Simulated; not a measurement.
# C₁₀H₁₀ClFZr: a spread of methods and bases

Aim: run C₁₀H₁₀ClFZr under a spread of inputs, and see what each costs and gives.

The runs use an electronic-structure code, Gaussian basis; the settings change from run to run.

1 further run of the same task is left out (for a known fault of the program).

## Step 1: The relaxed structure

The structure was relaxed beforehand with PBE0-D4 in a triple-zeta def2 set. Zr takes a core potential in def2 sets; no spin-orbit term is included.

SMILES `[F][Zr]12345678([Cl])([C@H]9[C@@H]1[C@@H]2[C@@H]3[C@H]94)[C@H]1[C@@H]5[C@@H]6[C@@H]7[C@H]18`, 23 atoms, charge 0, spin multiplicity 1.

Atoms are counted from 1 here; the program's logs count them from 0.

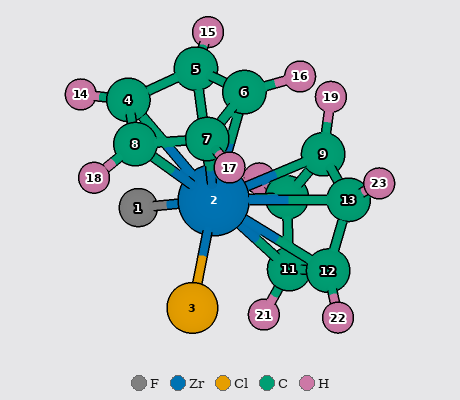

The geometry (fluorine grey, zirconium blue, chlorine amber, carbon teal, hydrogen pink); atoms are numbered from 1 in the order of the file.

## Step 2: BHLYP/x2c-TZVPPall

in.yaml

```yaml
crystal:
  periodic: [false, false, false]
  atoms:
    - {symbol: F, position_ang: [0.631807, -0.321737, -2.332331]}
    - {symbol: Zr, position_ang: [0.306100, -0.462664, -0.429128]}
    - {symbol: Cl, position_ang: [1.228063, -2.652226, 0.046584]}
    - {symbol: C, position_ang: [-2.029382, -0.636479, -1.411757]}
    - {symbol: C, position_ang: [-2.009585, 0.477809, -0.547629]}
    - {symbol: C, position_ang: [-1.857311, -0.003819, 0.777232]}
    - {symbol: C, position_ang: [-1.743358, -1.401733, 0.719198]}
    - {symbol: C, position_ang: [-1.843911, -1.792699, -0.639045]}
    - {symbol: C, position_ang: [0.763513, 1.801441, 0.547471]}
    - {symbol: C, position_ang: [1.672449, 1.660804, -0.517554]}
    - {symbol: C, position_ang: [2.578095, 0.632283, -0.187121]}
    - {symbol: C, position_ang: [2.244438, 0.153146, 1.096085]}
    - {symbol: C, position_ang: [1.117210, 0.862393, 1.549545]}
    - {symbol: H, position_ang: [-2.088327, -0.597890, -2.488616]}
    - {symbol: H, position_ang: [-2.122984, 1.511012, -0.841405]}
    - {symbol: H, position_ang: [-1.831741, 0.599466, 1.671760]}
    - {symbol: H, position_ang: [-1.580183, -2.065072, 1.555257]}
    - {symbol: H, position_ang: [-1.755623, -2.801621, -1.011598]}
    - {symbol: H, position_ang: [-0.049341, 2.510054, 0.599160]}
    - {symbol: H, position_ang: [1.645308, 2.201986, -1.451397]}
    - {symbol: H, position_ang: [3.365887, 0.252992, -0.820662]}
    - {symbol: H, position_ang: [2.736873, -0.652803, 1.616650]}
    - {symbol: H, position_ang: [0.622002, 0.725346, 2.499292]}
basis:
  gaussian: {orbitals: x2c-TZVPPall}
hamiltonian: {xc: {name: BHLYP}}
output: {forces: true}
```

Run with:

```bash
$ dft run in.yaml --threads 11 --pin off --events-out ev --progress --plain --max-ram 174080MiB --backend cuda --devices 0, --max-vram 75GiB
```

Output (excerpt; [...] marks lines left out):

```text
Functional definition: BHLYP
  name "BHLYP"
  cite "Becke, J. Chem. Phys. 98, 1372 (1993) doi:10.1063/1.464304"
  cite "Becke, Phys. Rev. A 38, 3098 (1988) doi:10.1103/PhysRevA.38.3098"
  cite "Lee, Yang & Parr, Phys. Rev. B 37, 785 (1988) doi:10.1103/PhysRevB.37.785"
[...]
3986 factors; their error is unknown
[...]
mean field -123739.18592596 eV, -4547.3312093465 hartree, gradient 3.4e-5 eV, S^2 0.000000; 0 other end points of the search recorded, 0 dependent functions left out
[...]
reference -123739.18619369 eV, -4547.3312191854 hartree; 68, 68 occupied and 534, 534 virtual orbitals, 3986 factors
Total energy: -123739.18619369 eV, -4547.3312191854 hartree
Relativity: scalar
Atom 0 at     0.631807    -0.321737    -2.332331 Å, force     0.002209    -0.014539     0.007444 eV/Å
Atom 1 at     0.306100    -0.462664    -0.429128 Å, force     0.048817    -0.020878    -0.188054 eV/Å
Atom 2 at     1.228063    -2.652226     0.046584 Å, force     0.106620    -0.234677     0.010935 eV/Å
Atom 3 at    -2.029382    -0.636479    -1.411757 Å, force    -0.057690    -0.043202     0.048248 eV/Å
Atom 4 at    -2.009585     0.477809    -0.547629 Å, force    -0.084635    -0.038067    -0.008628 eV/Å
Atom 5 at    -1.857311    -0.003819     0.777232 Å, force    -0.113508    -0.087965    -0.010022 eV/Å
Atom 6 at    -1.743358    -1.401733     0.719198 Å, force    -0.083034     0.068461     0.011768 eV/Å
Atom 7 at    -1.843911    -1.792699    -0.639045 Å, force    -0.070859     0.046643    -0.043948 eV/Å
Atom 8 at     0.763513     1.801441     0.547471 Å, force     0.116313     0.067212    -0.009877 eV/Å
Atom 9 at     1.672449     1.660804    -0.517554 Å, force     0.020508     0.038499     0.075316 eV/Å
Atom 10 at     2.578095     0.632283    -0.187121 Å, force     0.010318     0.035613     0.045875 eV/Å
Atom 11 at     2.244438     0.153146     1.096085 Å, force     0.034070     0.099638     0.020061 eV/Å
Atom 12 at     1.117210     0.862393     1.549545 Å, force     0.101956     0.027423     0.014472 eV/Å
Atom 13 at    -2.088327    -0.597890    -2.488616 Å, force     0.017065    -0.013214     0.365560 eV/Å
Atom 14 at    -2.122984     1.511012    -0.841405 Å, force     0.023487    -0.351268     0.098871 eV/Å
Atom 15 at    -1.831741     0.599466     1.671760 Å, force    -0.017870    -0.209132    -0.306787 eV/Å
Atom 16 at    -1.580183    -2.065072     1.555257 Å, force    -0.066796     0.223946    -0.282630 eV/Å
Atom 17 at    -1.755623    -2.801621    -1.011598 Å, force    -0.038365     0.344779     0.126158 eV/Å
Atom 18 at    -0.049341     2.510054     0.599160 Å, force     0.287489    -0.235824    -0.013861 eV/Å
Atom 19 at     1.645308     2.201986    -1.451397 Å, force     0.013751    -0.179859     0.316739 eV/Å
Atom 20 at     3.365887     0.252992    -0.820662 Å, force    -0.260377     0.134227     0.215536 eV/Å
Atom 21 at     2.736873    -0.652803     1.616650 Å, force    -0.168571     0.286311    -0.178235 eV/Å
Atom 22 at     0.622002     0.725346     2.499292 Å, force     0.179103     0.055871    -0.314940 eV/Å
Dipole moment:    -0.392233     0.652392     0.418877 e Å
```

Run time: 15 s. Hardware: 1 × H100 with 11 threads of AMD EPYC 7R13, shared host.

Largest force 0.377 eV/Å, dipole 4.17 D.

## Step 3: revPBE/STO-3G

in.yaml, as its differences from that of step 2:

```diff
@@ -27,4 +27,4 @@
 basis:
-  gaussian: {orbitals: x2c-TZVPPall}
-hamiltonian: {xc: {name: BHLYP}}
+  gaussian: {orbitals: STO-3G}
+hamiltonian: {xc: {name: revPBE}}
 output: {forces: true}
```

Run with:

```bash
$ dft run in.yaml --threads 11 --pin off --events-out ev --progress --plain --max-ram 174080MiB --backend cpu
```

Output (excerpt; [...] marks lines left out):

```text
Functional definition: revPBE
  name "revPBE"
  cite "Zhang & Yang, Phys. Rev. Lett. 80, 890 (1998) doi:10.1103/PhysRevLett.80.890"
  cite "Perdew, Burke & Ernzerhof, Phys. Rev. Lett. 77, 3865 (1996) doi:10.1103/PhysRevLett.77.3865"
[...]
1365 factors; integrals over basis functions are off by at most 5.9e-5 eV
[...]
mean field -120838.21031259 eV, -4440.7223219070 hartree, gradient 3.2e-5 eV, S^2 0.000000; 0 other end points of the search recorded, 0 dependent functions left out
[...]
reference -120838.21035712 eV, -4440.7223235432 hartree; 68, 68 occupied and 33, 33 virtual orbitals, 1365 factors
Total energy: -120838.21035712 eV, -4440.7223235432 hartree
Atom 0 at     0.631807    -0.321737    -2.332331 Å, force    -0.157448    -0.314429     1.465224 eV/Å
Atom 1 at     0.306100    -0.462664    -0.429128 Å, force     0.131024     0.096928    -0.882412 eV/Å
[...]
Atom 13 at    -2.088327    -0.597890    -2.488616 Å, force    -0.217943     0.024988    -0.970415 eV/Å
Atom 14 at    -2.122984     1.511012    -0.841405 Å, force    -0.198501     0.869875    -0.233185 eV/Å
Atom 15 at    -1.831741     0.599466     1.671760 Å, force    -0.060384     0.519444     0.771999 eV/Å
Atom 16 at    -1.580183    -2.065072     1.555257 Å, force     0.035711    -0.595405     0.750554 eV/Å
Atom 17 at    -1.755623    -2.801621    -1.011598 Å, force    -0.045190    -0.923175    -0.320868 eV/Å
Atom 18 at    -0.049341     2.510054     0.599160 Å, force    -0.644562     0.668066     0.086665 eV/Å
Atom 19 at     1.645308     2.201986    -1.451397 Å, force     0.060951     0.597965    -0.762858 eV/Å
Atom 20 at     3.365887     0.252992    -0.820662 Å, force     0.781751    -0.239880    -0.488432 eV/Å
Atom 21 at     2.736873    -0.652803     1.616650 Å, force     0.527836    -0.679267     0.531378 eV/Å
Atom 22 at     0.622002     0.725346     2.499292 Å, force    -0.369153    -0.052741     0.835777 eV/Å
Dipole moment:    -0.293532     0.622577     0.001668 e Å
```

Run time: 2.5 s. Hardware: 11 threads of AMD EPYC 7R13, shared host.

Largest force 1.507 eV/Å, dipole 3.31 D.

## Step 4: B97M-V/x2c-TZVPPall

Set apart from the defaults: multiplicity 3, restricted open-shell orbitals, atoms shaken by 0.15 Å, relativity set to scalar, high accuracy.

in.yaml

```yaml
crystal:
  periodic: [false, false, false]
  atoms:
    - {symbol: F, position_ang: [0.590442, -0.354189, -2.276788]}
    - {symbol: Zr, position_ang: [0.240913, -0.384906, -0.495891]}
    - {symbol: Cl, position_ang: [1.473771, -2.596747, 0.085958]}
    - {symbol: C, position_ang: [-2.013492, -0.609291, -1.592493]}
    - {symbol: C, position_ang: [-1.898319, 0.357368, -0.362977]}
    - {symbol: C, position_ang: [-1.843618, 0.237903, 0.743530]}
    - {symbol: C, position_ang: [-1.653323, -1.483993, 0.515528]}
    - {symbol: C, position_ang: [-1.809754, -1.661495, -0.540462]}
    - {symbol: C, position_ang: [0.559014, 2.060365, 0.444014]}
    - {symbol: C, position_ang: [1.432972, 1.681561, -0.467988]}
    - {symbol: C, position_ang: [2.393388, 0.661880, 0.103936]}
    - {symbol: C, position_ang: [1.984723, -0.166360, 1.174204]}
    - {symbol: C, position_ang: [1.229342, 0.664298, 1.642992]}
    - {symbol: H, position_ang: [-1.983668, -0.341182, -2.502266]}
    - {symbol: H, position_ang: [-1.864635, 1.685618, -1.006354]}
    - {symbol: H, position_ang: [-2.094088, 0.158966, 1.684593]}
    - {symbol: H, position_ang: [-1.463205, -2.053983, 1.279279]}
    - {symbol: H, position_ang: [-1.773300, -2.803638, -0.845017]}
    - {symbol: H, position_ang: [-0.193164, 2.464070, 0.323326]}
    - {symbol: H, position_ang: [1.704794, 2.179944, -1.424095]}
    - {symbol: H, position_ang: [3.396739, 0.247017, -0.810173]}
    - {symbol: H, position_ang: [3.071481, -0.679268, 1.666017]}
    - {symbol: H, position_ang: [0.530168, 0.431168, 2.526532]}
basis:
  gaussian: {orbitals: x2c-TZVPPall}
magnetization: {spin_polarized: false, initial_magnetization: 2}
hamiltonian: {xc: {name: B97M-V}, pseudopotentials: {relativity: scalar}}
accuracy: high
```

Run with:

```bash
$ dft run in.yaml --threads 11 --pin off --events-out ev --progress --plain --max-ram 174080MiB --backend cuda --devices 0, --max-vram 75GiB
```

Output (excerpt; [...] marks lines left out):

```text
Functional definition: B97M-V
  name "B97M-V"
  cite "Mardirossian & Head-Gordon, J. Chem. Phys. 142, 074111 (2015) doi:10.1063/1.4907719"
  cite "Becke, J. Chem. Phys. 107, 8554 (1997) doi:10.1063/1.475007"
  cite "Vydrov & Van Voorhis, J. Chem. Phys. 133, 244103 (2010) doi:10.1063/1.3521275"
  # Of w^i u^j: cxij and so on, Table III.
[...]
  gx(w, u) = cx00 + cx01*u + cx02*u^2 + (cx10 + cx11*u)*w
  gss(w, u) = css00 + css02*u^2 + css10*w + (css32*w^3 + css42*w^4)*u^2
  gos(w, u) = cos00 + cos01*u + cos03*u^3 + cos10*w + cos32*w^3*u^2
[...]
      + integral(e_c_pw_mod_opposite_spin*gos(b97_w_opposite, b97_u_opposite)) + vv10(b, c)
10510 factors; integrals over basis functions are off by at most 2.0e-7 eV
[...]
mean field -123699.82873590 eV, -4545.8848592888 hartree, gradient 6.1e-8 eV, S^2 2.000000; 12 other end points of the search recorded, 0 dependent functions left out
reference -123699.82874839 eV, -4545.8848597478 hartree; 69, 67 occupied and 533, 535 virtual orbitals, 10510 factors
Total energy: -123699.82874839 eV, -4545.8848597478 hartree
Relativity: scalar
```

Run time: 87 s. Hardware: 1 × H100 with 11 threads of AMD EPYC 7R13, shared host; peak host memory 4.5 GiB.

## Step 5: PBE0/ANO-RCC-VTZP

Options: D3(BJ) with three-body dispersion.

in.yaml

```yaml
crystal:
  periodic: [false, false, false]
  atoms:
    - {symbol: F, position_ang: [0.631807, -0.321737, -2.332331]}
    - {symbol: Zr, position_ang: [0.306100, -0.462664, -0.429128]}
    - {symbol: Cl, position_ang: [1.228063, -2.652226, 0.046584]}
    - {symbol: C, position_ang: [-2.029382, -0.636479, -1.411757]}
    - {symbol: C, position_ang: [-2.009585, 0.477809, -0.547629]}
    - {symbol: C, position_ang: [-1.857311, -0.003819, 0.777232]}
    - {symbol: C, position_ang: [-1.743358, -1.401733, 0.719198]}
    - {symbol: C, position_ang: [-1.843911, -1.792699, -0.639045]}
    - {symbol: C, position_ang: [0.763513, 1.801441, 0.547471]}
    - {symbol: C, position_ang: [1.672449, 1.660804, -0.517554]}
    - {symbol: C, position_ang: [2.578095, 0.632283, -0.187121]}
    - {symbol: C, position_ang: [2.244438, 0.153146, 1.096085]}
    - {symbol: C, position_ang: [1.117210, 0.862393, 1.549545]}
    - {symbol: H, position_ang: [-2.088327, -0.597890, -2.488616]}
    - {symbol: H, position_ang: [-2.122984, 1.511012, -0.841405]}
    - {symbol: H, position_ang: [-1.831741, 0.599466, 1.671760]}
    - {symbol: H, position_ang: [-1.580183, -2.065072, 1.555257]}
    - {symbol: H, position_ang: [-1.755623, -2.801621, -1.011598]}
    - {symbol: H, position_ang: [-0.049341, 2.510054, 0.599160]}
    - {symbol: H, position_ang: [1.645308, 2.201986, -1.451397]}
    - {symbol: H, position_ang: [3.365887, 0.252992, -0.820662]}
    - {symbol: H, position_ang: [2.736873, -0.652803, 1.616650]}
    - {symbol: H, position_ang: [0.622002, 0.725346, 2.499292]}
basis:
  gaussian: {orbitals: ANO-RCC-VTZP}
hamiltonian: {xc: {name: PBE0}, dispersion: d3bjatm}
output: {forces: true}
```

Launched as before.

Output (excerpt; [...] marks lines left out):

```text
Functional definition: PBE0
  name "PBE0"
  cite "Adamo & Barone, J. Chem. Phys. 110, 6158 (1999) doi:10.1063/1.478522"
  cite "Perdew, Burke & Ernzerhof, Phys. Rev. Lett. 77, 3865 (1996) doi:10.1103/PhysRevLett.77.3865"
  parent pbe
[...]
4070 factors; their error is unknown
[...]
mean field -123718.34225898 eV, -4546.5652187131 hartree, gradient 1.8e-5 eV, S^2 0.000000; 0 other end points of the search recorded, 0 dependent functions left out
[...]
reference -123718.34232319 eV, -4546.5652210729 hartree; 68, 68 occupied and 504, 504 virtual orbitals, 4070 factors
Total energy: -123719.13635062 eV, -4546.5944010428 hartree
Relativity: scalar
Atom 0 at     0.631807    -0.321737    -2.332331 Å, force    -0.022556    -0.009061     0.139425 eV/Å
Atom 1 at     0.306100    -0.462664    -0.429128 Å, force     0.009661     0.023370    -0.108370 eV/Å
[...]
Atom 13 at    -2.088327    -0.597890    -2.488616 Å, force     0.005032    -0.000823     0.045294 eV/Å
Atom 14 at    -2.122984     1.511012    -0.841405 Å, force     0.007160    -0.043392     0.012802 eV/Å
Atom 15 at    -1.831741     0.599466     1.671760 Å, force     0.002661    -0.022570    -0.038503 eV/Å
Atom 16 at    -1.580183    -2.065072     1.555257 Å, force    -0.004246     0.026051    -0.037616 eV/Å
Atom 17 at    -1.755623    -2.801621    -1.011598 Å, force    -0.001470     0.042237     0.017593 eV/Å
Atom 18 at    -0.049341     2.510054     0.599160 Å, force     0.031803    -0.033517    -0.000780 eV/Å
Atom 19 at     1.645308     2.201986    -1.451397 Å, force     0.000601    -0.025587     0.038256 eV/Å
Atom 20 at     3.365887     0.252992    -0.820662 Å, force    -0.035707     0.015622     0.026912 eV/Å
Atom 21 at     2.736873    -0.652803     1.616650 Å, force    -0.022334     0.032966    -0.023002 eV/Å
Atom 22 at     0.622002     0.725346     2.499292 Å, force     0.019246     0.004468    -0.041417 eV/Å
Dipole moment:    -0.382219     0.637120     0.400547 e Å
```

Run time: 21 s. Hardware: 1 × H100 with 11 threads of AMD EPYC 7R13, shared host; peak host memory 2.8 GiB.

Largest force 0.142 eV/Å, dipole 4.05 D.

[end of part 1 of 2]
